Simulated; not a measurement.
# CaO (Lime, Fm-3m): optical mode 2 T1u, singlet against strain, fitted and tested on a withheld row

System: CaO (Lime, Fm-3m), 1 O and 1 Ca in the cell. From the study “CaO (Lime, Fm-3m): modes against biaxial strain in the (001) plane”.

Method: DFT LDA, scalar-relativistic, plane waves, PAW; PAW set soft_1. Settings shared by all rows: cutoff 420 eV, 8×8×8 k-mesh. These are harmonic frequencies at zero temperature: anharmonic shifts, linewidths and thermal expansion are left out. The PAW files were made for PBE; the program adapts parts of them to the functional of the run, but their partial waves stay those of PBE, an approximation that was not tested in this session. Only the zone centre was solved, so an instability at another wavevector cannot show here.

Without the LO-TO term; optical modes are counted from below at rest and tracked from member to member by their patterns, and modes that stay within 0.3 cm⁻¹ of each other stand once; labels, where given, are those at rest; the edges not held and the atoms are relaxed in each cell.

The table, with one value held back:

```csv
strain (%),"optical mode 2 T1u, singlet (cm⁻¹)"
-4,195.7
-3,226.1
-2,251.1
-1,272.3
0,290.7
1,307.0
2,321.5
3,334.7
4,?
```

Choose a law, fit it, and give the withheld optical mode 2 T1u, singlet (strain = 4 %).

**Law.** A mode that keeps its pattern shifts smoothly with strain, linearly at first; a cubic holds the slope and its change. In symbols, ω = c0 + c1 x + c2 x² + c3 x³, x in %, with optical mode 2 T1u, singlet in cm⁻¹.

**Fit.** Least squares on 8 rows gives c0 = 290.876, c1 = 17.052, c2 = -1.175 and c3 = 0.125.

```csv
strain (%),computed,fit,computed − fit
-4,195.7,195.87,-0.17
-3,226.1,225.77,0.33
-2,251.1,251.07,0.03
-1,272.3,272.52,-0.22
0,290.7,290.88,-0.18
1,307.0,306.88,0.12
2,321.5,321.28,0.22
3,334.7,334.83,-0.13
```

At zero strain the mode shifts by 17.1 cm⁻¹, or 5.86 %, for each percent of strain.

**Prediction.** At strain = 4 % the law predicts 348.28 cm⁻¹. The computed value is 346.6 cm⁻¹, 1.68 below the prediction (0.5 % of it). The row lies beyond the fitted rows, so this is an extrapolation. The miss is 8.7 times the rms residual of the fit, 0.19.

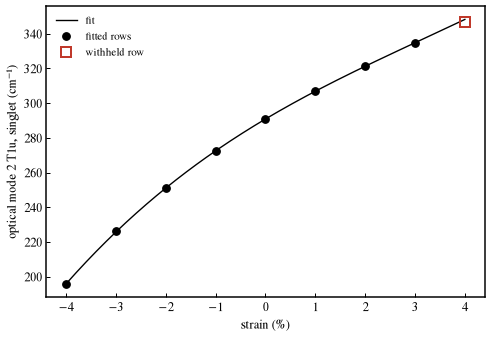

The rows, the fitted law and the withheld row.

Measured cost of this study's runs, whether or not they are used above (LDA, CaO, 2 atoms, k-mesh 8×8×8, cutoff 420 eV), all on 4 threads of Intel Xeon at 2.50GHz (Skylake/Cascade Lake), shared host:

| run | runs | wall time |
| --- | --- | --- |
| cell relaxation | 10 | 1.5 to 9.7 s each |
| DFPT phonons | 9 | 14 to 40 s each |

[Logs are printed without paths, hosts, clocks, repeated set-up lines and the standing remarks that a program may print on its own settings, such as how far it seeks lower states.]

[Hosts, paths, dates, database ids (printed as entryN), source tags and the programs' standing remarks are cut or masked in the printed files.]
